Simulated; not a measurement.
Run report: Pt₁₂CO, single-point calculation (part 1 of 2)

System: Pt₁₂CO (slab, 14 atoms in the cell).
Method: DFT PBE+D3(BJ), scalar-relativistic, plane waves, PAW, PAW set soft_1, no spin polarisation.

The structure derives from an entry of the Crystallography Open Database.

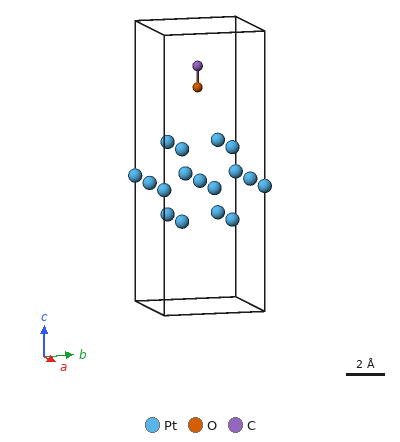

*The input geometry (ball-and-stick view of the cell of the calculation, with the vacuum cut short, seen slightly off an axis).*

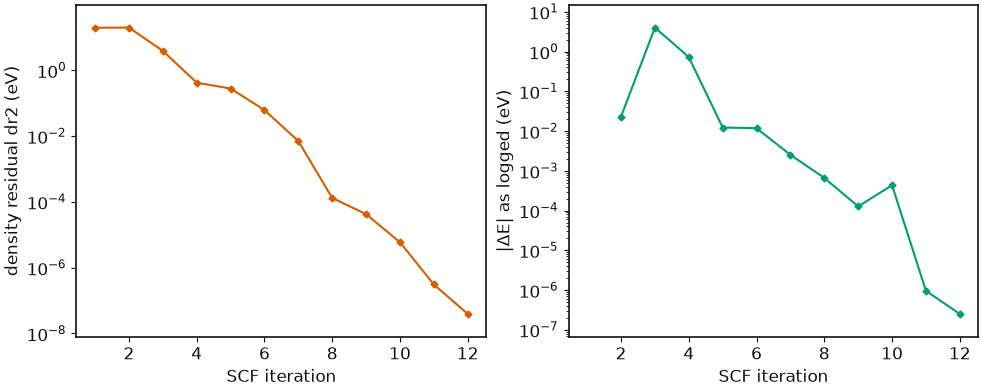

*Convergence of the self-consistent field: density residual dr2 and size of the energy change against the SCF iteration.*

The residual falls almost steadily, with no more than small rises.

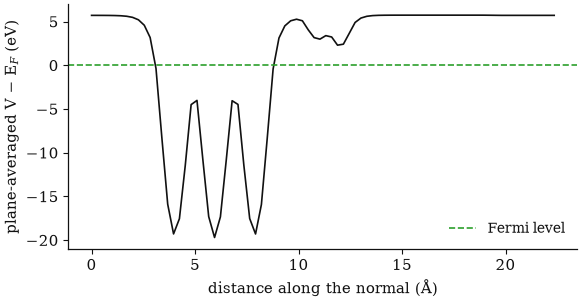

*Plane average of the electrostatic potential energy of an electron across the cell, from the Fermi level.*

The vacuum level lies 5.73 eV above the Fermi level on the upper side and 5.70 eV on the lower.

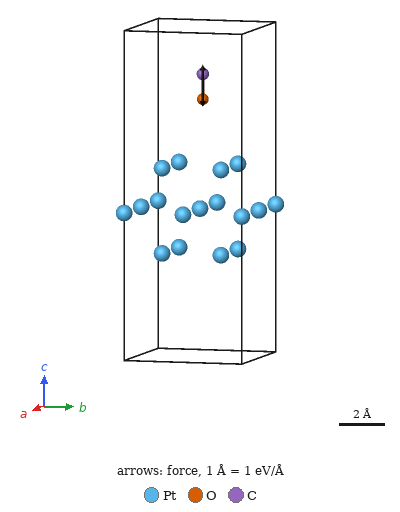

*Forces on the atoms as black arrows (ball-and-stick view of the cell of the calculation, with the vacuum cut short, seen slightly off an axis); the smallest are left out.*

The largest act on O13 (1.57 eV/Å); C14 (1.50 eV/Å). Atoms are counted from 1 in the order of the input and aren't labelled in the picture. The geometry is not a stationary point of this energy.

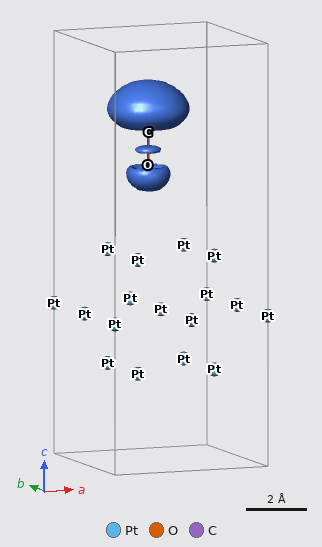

*Isosurface of the electron localisation function at 0.8 (blue), seen slightly off an axis. Only the valence region is drawn (cores and ρ < 0.01 e/Å³ removed). Sticks mark near contacts.*

Counts are for one cell; the picture repeats the cell along the surface. Along the contacts the grid gives the following. C–O (1.15 Å): the ELF peaks at about 0.85 between the atoms (inside overlapping PAW spheres, so only a guide); a double or triple bond. Pt–Pt (2.76 Å): the ELF is about 0.30 at the midpoint (no shared electron pair). The fields are those of the smooth PAW valence density.

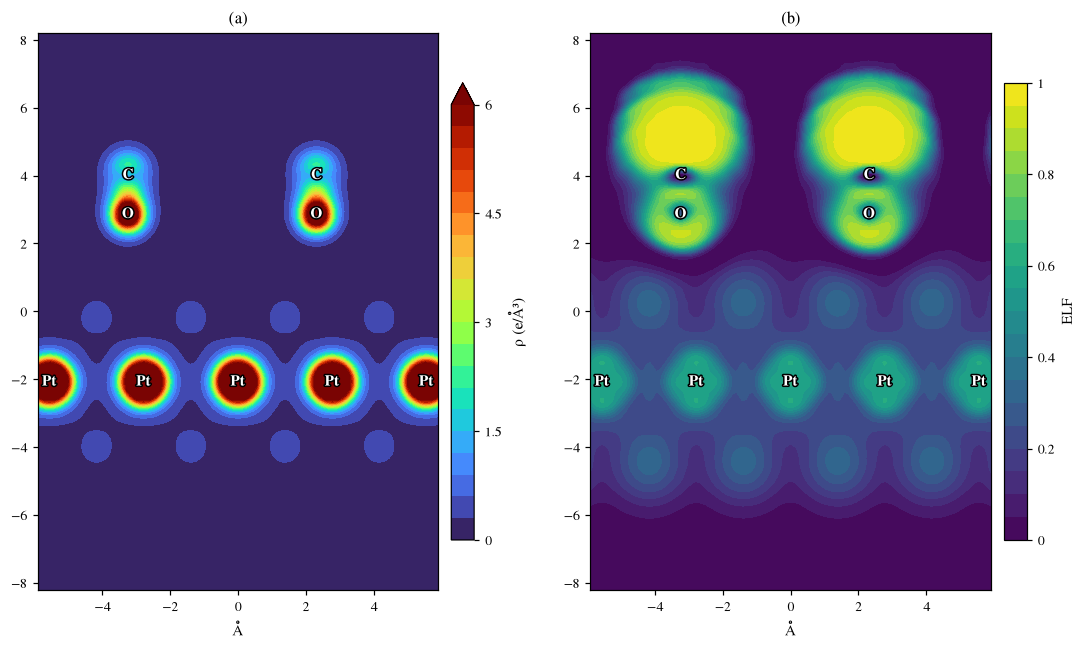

*(a) valence pseudo-density; (b) electron localisation function on the (010) plane of the calculation cell, a cut from vacuum to vacuum.*

C–O (1.15 Å): ρ is about 4 e/Å³ halfway; the ELF peaks at about 0.85 between the atoms (inside overlapping PAW spheres, so only a guide) (a multiple bond by its length, whose ELF region spreads away from the axis). Pt–Pt (2.78 Å): ρ is about 0.36 e/Å³ halfway; the ELF is about 0.25 at the midpoint (no localised pair between them). The density dies away to nearly zero in the vacuum. The strong features right at Pt lie inside the PAW spheres (semicore, d or f shells) and say nothing about bonding.

The input that produced these results follows, with the program's output.

**The input**
```yaml
crystal:
  lattice:
    - [5.5555401168, 0.0, 0.0]
    - [0.0, 5.5555401168, 0.0]
    - [0.0, 0.0, 22.6346889238]
  atoms:
    - { symbol: Pt, position: [0.25, 0.25, 0.1767199016] }
    - { symbol: Pt, position: [0.25, 0.75, 0.1767199016] }
    - { symbol: Pt, position: [0.75, 0.25, 0.1767199016] }
    - { symbol: Pt, position: [0.75, 0.75, 0.1767199016] }
    - { symbol: Pt, position: [0.0, 0.0, 0.2625429564] }
    - { symbol: Pt, position: [0.0, 0.5, 0.2625429564] }
    - { symbol: Pt, position: [0.5, 0.0, 0.2625429564] }
    - { symbol: Pt, position: [0.5, 0.5, 0.2625429564] }
    - { symbol: Pt, position: [0.25, 0.25, 0.3483453627] }
    - { symbol: Pt, position: [0.25, 0.75, 0.3483453627] }
    - { symbol: Pt, position: [0.75, 0.25, 0.3483453627] }
    - { symbol: Pt, position: [0.75, 0.75, 0.3483453627] }
    - { symbol: O, position: [0.4166666667, 0.5, 0.480885289] }
    - { symbol: C, position: [0.4166666667, 0.5, 0.5316922607] }
basis:
  ecutwfc: 420
kpoints:
  mp_grid: { grid: [5, 5, 1] }
hamiltonian:
  xc: pbe
  pseudopotentials: { kind: paw, paw: { folder: soft_1 } }
  dispersion: d3bj
scf:
  occupations: { method: gaussian, width: 0.1 }
output:
  forces: true
  eigenvalues: true
  write_density: true
  write_potential: true
  elf: true
  volumetric_format: npy
efield:
  axis: 3
  dipole_correction: true
  ramp_width: 0.04
```

Run as:
```bash
dft run input.yaml --threads 4 --pin off --max-ram 12288MiB --backend cpu --events-out ev --progress --plain --runs-dir out
```

**Log**
```
Engine: dft, aarch64-unknown-linux-gnu
Pseudopotentials: kind: paw
Pseudopotential: Pt, paw, valence charge 18, recommended cutoff 420 eV (normal), [file]
Pseudopotential: O, paw, valence charge 6, recommended cutoff 420 eV (normal), [file]
Pseudopotential: C, paw, valence charge 4, recommended cutoff 420 eV (normal), [file]
Functional definition: PBE
  parameter kappa = 0.804
  parameter beta = 0.06672455060314922
  exchange = pbe_x(kappa = kappa, mu = beta*pi^2/3)
  correlation = pbe_c(beta = beta)
Crystal: 14 atoms, lattice volume = 698.598 Å³
Basis set: ecut = 420 eV, 13655 PW (Γ), exchange–correlation on 80×80×320 points (8 copies of the dense FFT grid, shifted against one another)
Bands: 136, of which v1, the nominal top of the filled ones, is band 113 counted from 1 (112 counted from 0)
Symmetry: 2 space group operations
Space group: Pm (ITA 6), of the structure as read, at distance tolerance 8.9e-5 Å
k-points: 9 of 25 (time reversal used)
Non-local potential: Pt, projectors of the file, l = 0: 3, l = 1: 2, l = 2: 2, l = 3: 1
Non-local potential: O, projectors of the file, l = 0: 2, l = 1: 2, l = 2: 1
Non-local potential: C, projectors of the file, l = 0: 2, l = 1: 2, l = 2: 1
PAW form: soft (Blöchl's): semilocal exchange-correlation on the pseudo side does not see the compensation charge
PAW one-centre angular grid: Pt, 590 points (default); XC on 64 Gauss nodes
PAW one-centre angular grid: O, 110 points (default); XC on 64 Gauss nodes
PAW one-centre angular grid: C, 110 points (default); XC on 64 Gauss nodes
Initial wavefunctions: pseudopotential atomic-orbital guess
Functional: x = pbe(κ = 0.804, μ = 0.2195149727645171), c = pbe(β = 0.06672455060314922)
```

The PBE+D3(BJ) single point behind this (14 atoms in its input) took 39 s on 4 threads of Arm Neoverse V2, with a peak memory of 2.2 GiB. The host was shared, and the program was a development build.
